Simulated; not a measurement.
**Al$_{2}$Ru: single-point calculation**

Al$_{2}$Ru (6 atoms in the cell), computed with DFT, r2SCAN, plane waves, PAW, no spin polarisation.

The structure derives from a Materials Project entry. Figures and captions count atoms from 1; the log counts them from 0 in places.

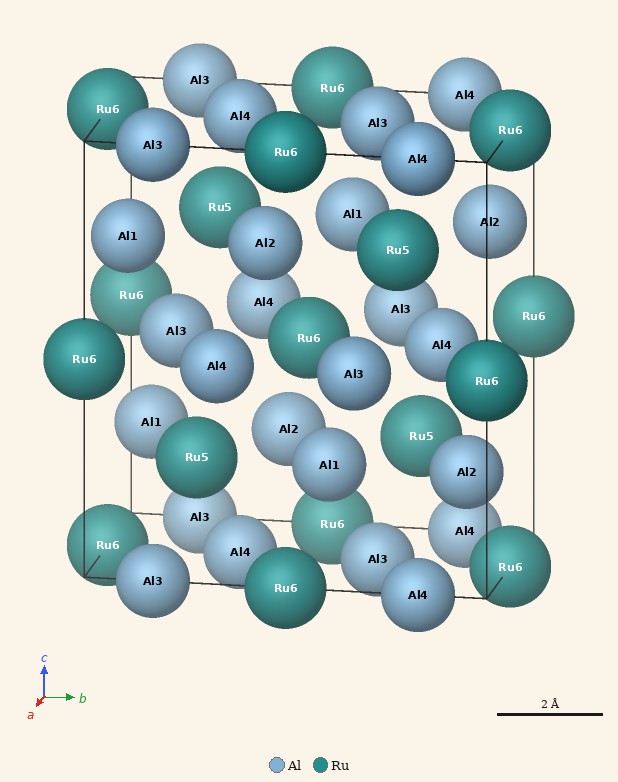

Fig. 1: The structure as given in the input (spheres-only view of the cell 4 times as large as that of the calculation, set on its symmetry axes, seen slightly off an axis; atoms are numbered from 1 in the order of the input).

## The input
```yaml
crystal:
  lattice:
    - [0.0, 3.9433151311, 4.3536882761]
    - [2.3295348669, 0.0, 4.3536882761]
    - [2.3295348669, 3.9433151311, 0.0]
  atoms:
    - { symbol: Al, position: [0.0794346748, 0.4205653252, 0.0794346748] }
    - { symbol: Al, position: [0.4205653252, 0.0794346748, 0.4205653252] }
    - { symbol: Al, position: [0.1705653252, 0.8294346748, 0.1705653252] }
    - { symbol: Al, position: [0.8294346748, 0.1705653252, 0.8294346748] }
    - { symbol: Ru, position: [0.75, 0.75, 0.75] }
    - { symbol: Ru, position: [0.5, 0.5, 0.5] }
basis:
  ecutwfc: "200 eV"
kpoints:
  mp_grid: { grid: [3, 3, 3] }
hamiltonian:
  xc: r2scan
scf:
  occupations: { method: gaussian, width: 0.01 }
  initial_density: { chi_scale: 0.1 }
output:
  forces: true
  eigenvalues: true
  stress: true
```

Hardware: 1 thread of Intel Xeon (Granite Rapids), 32 GiB of memory available, shared host.

Launch command:
```bash
dft run input.yaml --threads 1 --pin off --max-ram 2560MiB --backend cpu --events-out ev --progress --plain --runs-dir out
```

## The program's output
```
Warning: basis.ecutwfc = 200 eV is below the records' recommended 500 eV, and the density's cutoff is lower with it unless basis.ecutrho_ratio is high enough to keep the records' density cutoff: compare with a run at a higher cutoff
Engine: dft, x86_64-unknown-linux-gnu
Pseudopotentials: kind: paw
Pseudopotential: Al, paw, valence charge 3, recommended cutoff 500 eV (meta_gga), Al.paw
Pseudopotential: Ru, paw, valence charge 16, recommended cutoff 500 eV (meta_gga), Ru.paw
Functional definition: r2SCAN
  parameter k0 = 0.174
  parameter k1 = 0.065
  parameter a1 = 4.9479
  exchange = r2scan_x(k0 = k0, k1 = k1, a1 = a1)
  correlation = r2scan_c
Crystal: 6 atoms, lattice volume = 79.987 Å³
Basis set: ecut = 200 eV, 531 PW (Γ), exchange–correlation on 120×96×96 points (64 copies of the dense FFT grid, shifted against one another)
Bands: 28, of which v1, the nominal top of the filled ones, is band 22 counted from 1 (21 counted from 0)
Symmetry: 8 space group operations
Space group: Fddd (ITA 70), of the structure as read, at distance tolerance 4.3e-5 Å
k-points: 8 of 27
Non-local potential: Al, projectors of the file, l = 0: 2, l = 1: 2, l = 2: 1
Non-local potential: Ru, projectors of the file, l = 0: 3, l = 1: 2, l = 2: 2, l = 3: 1
PAW form: soft (Blöchl's): semilocal exchange-correlation on the pseudo side does not see the compensation charge
PAW frozen core: Al, regenerated for the run's functional (the file was generated under x = pbe(κ = 0.804, μ = 0.2195149727645171), c = pbe(β = 0.06672455060314922))
PAW frozen core: Ru, regenerated for the run's functional (the file was generated under x = pbe(κ = 0.804, μ = 0.2195149727645171), c = pbe(β = 0.06672455060314922))
PAW one-centre angular grid: Al, 302 points (default); XC on 160 Gauss nodes
PAW one-centre angular grid: Ru, 590 points (default); XC on 160 Gauss nodes
Initial density: superposition of atomic densities (chi_scale 0.1, normalization cell, long waves kept (reshape's long-wave potential 0.00 eV rms))
Initial wavefunctions: pseudopotential atomic-orbital guess
Functional: x = r2scan, c = r2scan; τ floored in thin density (d = 2e-4 eV/Å³)
SCF iter   1: F=—  HF=-13934.278883 eV  |F-HF|=—  |Δ(HF+E_count)|=         —  Δρ=1.78e-1  dr2=2.95e1  dr2_τ=2.13e0  ethr=3.10e-3  ⟨swp⟩=7.4  Hψ=1049  notcnv=0
preconditioner: auto → none  [insulator: Δε(μ)=1.521 eV  Ē_g=7.373 eV  σ=0.010 eV  W_gap=1.00  n_scr=16 (ndim 8)  ℏωp=22.0 eV  f_vac=0.000  D(μ)=0.00/eV (n_scr^D=0)  ε∞_Penn≈9.9]
SCF iter   2: F=—  HF=-13937.178823 eV  |F-HF|=—  |Δ(HF+E_count)|=    2.90e0  Δρ=1.76e-1  dr2=4.74e1  dr2_τ=4.59e0  ethr=3.10e-3  ⟨swp⟩=4.0  Hψ=657  notcnv=0  defer=14
SCF iter   3: F=—  HF=-13928.369317 eV  |F-HF|=—  |Δ(HF+E_count)|=    8.81e0  Δρ=3.62e-2  dr2=1.50e0  dr2_τ=4.63e-2  ethr=3.10e-3  ⟨swp⟩=3.0  Hψ=534  notcnv=0  defer=11
SCF iter   4: F=—  HF=-13928.128196 eV  |F-HF|=—  |Δ(HF+E_count)|=   2.41e-1  Δρ=9.93e-3  dr2=1.19e-1  dr2_τ=3.66e-3  ethr=3.10e-3  ⟨swp⟩=2.0  Hψ=390  notcnv=0  defer=8
automatic band count: iteration 4 solves 27 bands in place of 28: the levels show a gap, and the empty bands left out lie too high to hold charge; the band table lists the bands solved (type scf.n_extra_bands for more)
SCF iter   5: F=—  HF=-13928.095131 eV  |F-HF|=—  |Δ(HF+E_count)|=   3.31e-2  Δρ=2.37e-3  dr2=3.86e-3  dr2_τ=2.34e-4  ethr=2.71e-4  ⟨swp⟩=2.1  Hψ=350  notcnv=0  defer=8
SCF iter   6: F=—  HF=-13928.095293 eV  |F-HF|=—  |Δ(HF+E_count)|=   1.62e-4  Δρ=5.97e-4  dr2=2.08e-4  dr2_τ=1.20e-5  ethr=8.76e-6  ⟨swp⟩=2.1  Hψ=345  notcnv=0  defer=8
SCF iter   7: F=—  HF=-13928.095257 eV  |F-HF|=—  |Δ(HF+E_count)|=   3.58e-5  Δρ=1.41e-4  dr2=1.27e-5  dr2_τ=3.64e-7  ethr=4.72e-7  ⟨swp⟩=2.2  Hψ=392  notcnv=0  defer=8
SCF iter   8: F=—  HF=-13928.095260 eV  |F-HF|=—  |Δ(HF+E_count)|=   3.27e-6  Δρ=1.33e-5  dr2=1.84e-7  dr2_τ=3.08e-9  ethr=2.89e-8  ⟨swp⟩=2.5  Hψ=379  notcnv=0  defer=8
SCF iter   9: F=-13928.095260 eV  HF=-13928.095260 eV  |F-HF|=1.20e-10  |Δ(HF+E_count)|=   3.35e-8  Δρ=1.09e-6  dr2=5.00e-10  dr2_τ=2.77e-11  ethr=2.27e-10  ⟨swp⟩=8.2  Hψ=777  notcnv=0
SCF 1 converged in 9 iterations: F = -13928.095260 eV  dr2 = 5.00e-10
  greatest PAW one-centre occupation: 1.086 electrons in one spin orbital (limit 2), on the Ru atom at site 5 (counted from 0), in its partial waves of l = 1
SCF converged after 9 iterations
Free energy (F): -13928.095260 eV
Harris-Foulkes:  -13928.095260 eV  (|F-HF|=1.20e-10)
Internal energy: -13928.095260 eV  (E = F + TS)
E sigma→0 (E₀):  -13928.095260 eV
Fermi energy:    14.934021 eV
--- Per-component energies (eV) ---
  E_band       = -318.624163
  E_kinetic    = 1180.954775
  E_local      = -4077.966339  (includes V_loc(G=0)·N_el)
  E_nonlocal   = 659.503303
  E_hartree    = 1503.881283
  E_xc         = -533.363403
  E_vxc        = -685.281613  (∫ρ·V_xc dr)
  E_paw        = -8831.649835  (= ΣΔE_a)
  E_vpaw       = -448.152202  (= ΣTr[D̂ρ^β])
  E_aug_tail   = -0.010515  (compensation charges beyond the density's cutoff)
  E_vtau       = 44.566233  (kinetic-family band-sum trace: ∫τ·v_τ [+ j·A + Jᵃ·Aᵃ] dr)
  E_ewald      = -3828.582186
  E_core_change = -0.862343  (= ΣΔE_core)
  E_smearing   = -0.000000  (= −TS)
  E_closure    = 0.000000  (closes the sum)
  Σ components = -13928.095260   (vs F -13928.095260, Δ=0.00e0)
--- Forces (eV/Å), atoms counted from 1 ---
  atom   1  Al     0.00000000    -0.14071168     0.00000000
  atom   2  Al    -0.00000000     0.14071168     0.00000000
  atom   3  Al    -0.00000000     0.14071168     0.00000000
  atom   4  Al     0.00000000    -0.14071168     0.00000000
  atom   5  Ru     0.00000000     0.00000000     0.00000000
  atom   6  Ru    -0.00000000    -0.00000000     0.00000000
  max |Σ_I F_I| component: 2.78e-17 eV/Å
--- Stress (GPa, compression-positive) ---
       -7.347622      -0.000000       0.000000
       -0.000000      -1.535029       0.000000
        0.000000       0.000000      -0.260507
  P = ⅓ Tr σ = -3.0477 GPa (-30.477 kbar)
--- Band table (eV; the first three rows and the last of 8) ---
  k-point 0: bands = ["-62.0208", "-62.0075", "-30.6309", "-30.5562", "-30.4982", "-30.4712", "-30.4581", "-30.4418", "2.8132", "7.9612", "9.5862", "9.7062", "10.1959", "10.7219", "10.8718", "10.9219", "11.0846", "11.5208", "12.5601", "13.2235", "13.5567", "14.8609", "16.4610", "17.1675", "17.3783", "17.4915", "17.5844"]
  k-point 1: bands = ["-62.0184", "-62.0097", "-30.5247", "-30.4849", "-30.4780", "-30.4383", "-30.3306", "-30.3129", "4.2040", "7.4602", "7.8974", "9.6129", "10.1031", "10.2882", "10.7025", "11.5071", "11.8025", "12.1707", "12.2908", "12.7103", "13.1484", "13.4006", "15.2958", "16.0601", "16.8884", "17.9564", "18.8075"]
  k-point 2: bands = ["-62.0171", "-62.0107", "-30.4560", "-30.4425", "-30.4122", "-30.3969", "-30.3567", "-30.3033", "5.8693", "7.6322", "7.7578", "7.9205", "8.5316", "9.9910", "11.2068", "11.3449", "11.8202", "12.5589", "12.6367", "12.7749", "12.8032", "13.0331", "15.0077", "16.7560", "17.4962", "17.7040", "19.0569"]
  k-point 7: bands = ["-62.0156", "-62.0124", "-30.4886", "-30.4765", "-30.4384", "-30.4144", "-30.3594", "-30.3352", "5.7805", "5.9015", "7.1394", "9.0234", "10.2828", "10.7172", "10.9283", "11.2121", "11.9398", "11.9909", "12.3105", "12.6260", "13.3641", "13.6525", "16.0810", "16.1538", "17.9247", "17.9488", "19.1106"]
```

## Summary

```json
{"quantity": "outcome", "value": "converged"}
{"quantity": "space group (tolerance 0.01 Å)", "value": "Fddd (70)"}
{"quantity": "electrons treated", "value": "44"}
{"quantity": "free energy", "value": "−13928.0953 eV"}
{"quantity": "Fermi energy", "value": "14.934 eV"}
{"quantity": "gap on the k-point mesh", "value": "0.15 eV"}
{"quantity": "pressure", "value": "−3.05 GPa"}
{"quantity": "largest force (length of the vector)", "value": "0.141 eV/Å"}
{"quantity": "wall time", "value": "1.7 s"}
{"quantity": "peak memory", "value": "0.35 GiB"}
```

Settings chosen away from the usual ones: scf.initial_density.chi_scale set to 0.1; basis.ecutwfc set to 200 eV (from 500); kpoints.mp_grid.grid set to [3, 3, 3] (from [10, 10, 10]). These settings are looser than, or depart from, a standard set-up, so the numbers are not reference values for this system. Warnings of the run: the cutoff is below the recommended one.
